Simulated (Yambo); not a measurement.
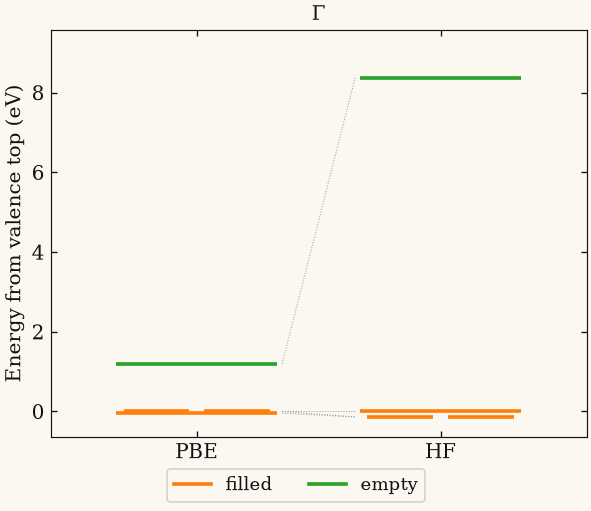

Levels at Γ in PBE and in HF, each set counted from its own valence top. Only the states that were corrected are drawn, so degenerate partners can be missing.

System: wurtzite CdS, space group P6_3mc, 4 atoms in the cell; a = 4.150 Å, c = 6.737 Å (hexagonal axes). Starting point: PBE, PseudoDojo 0.4.1 SR PBE standard, no spin polarisation, no spin-orbit coupling, 3×3×2 k mesh, 1388 eV cutoff, fixed occupations (Yambo). Many-body step: HF with cutoff of exchange and Vxc 102 Ry.

Question: What does HF do to the gap?

Answer: Over the k points that were corrected, the smallest gap goes from 1.20 eV in PBE (direct at Γ) to 8.38 eV in HF (direct at Γ), a change of +7.18 eV (+600 %).

```
k point  PBE direct gap (eV)  HF direct gap (eV)
      Γ                 1.20                8.38
```

Hartree-Fock has no screening and overstates gaps by far. The k mesh is coarse (spacing up to 0.58 Å⁻¹), so the values aren't converged. An odd mesh through Γ misses points on the zone boundary, where band edges often lie.

The Yambo run behind this (4 atoms in its input) needed 1.5 s of wall time on one thread of Arm Neoverse V2. The host was shared with other jobs. The ground-state run before it isn't counted.
